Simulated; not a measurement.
# Bands of ZrSe₂ along high-symmetry lines

ZrSe₂ (space group P3̄m1, No. 164); a = 3.766 Å and c = 6.192 Å. The plot shows bands computed with PBEsol (a plane-wave cutoff of 420 eV and 12 × 12 × 6 k-points). Dots are the computed points. Zero is the top of the valence band.

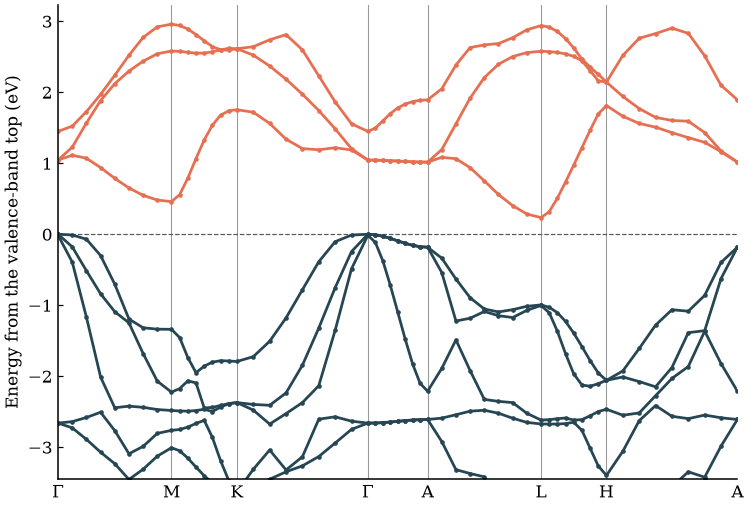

On the lines shown, the highest filled state is at Γ, the lowest empty one at L. The gap between them is 0.23 eV and indirect; the smallest vertical gap is 1.05 eV, at Γ. Gaps from PBEsol tend to fall short of measured ones, often by a third or more. Spin–orbit coupling isn't included.

| point | highest filled (eV) | lowest empty (eV) | difference (eV) |
| --- | --- | --- | --- |
| Γ | 0.00 | 1.05 | 1.05 |
| M | −1.34 | 0.46 | 1.80 |
| K | −1.79 | 1.75 | 3.55 |
| A | −0.18 | 1.02 | 1.20 |
| L | −1.00 | 0.23 | 1.23 |
| H | −2.06 | 1.81 | 3.87 |

Measured cost of the runs behind these results (PBEsol, ZrSe2, 3 atoms, k-mesh 12×12×6, cutoff 420 eV), all on 8 threads of Intel Xeon at 2.10GHz (Emerald Rapids), shared host:

| run | dense mesh | wall time |
| --- | --- | --- |
| relaxation of atoms | – | 16 s |
| SCF, dense-mesh levels and bands, from a saved state | 12×12×8 | 16 s |
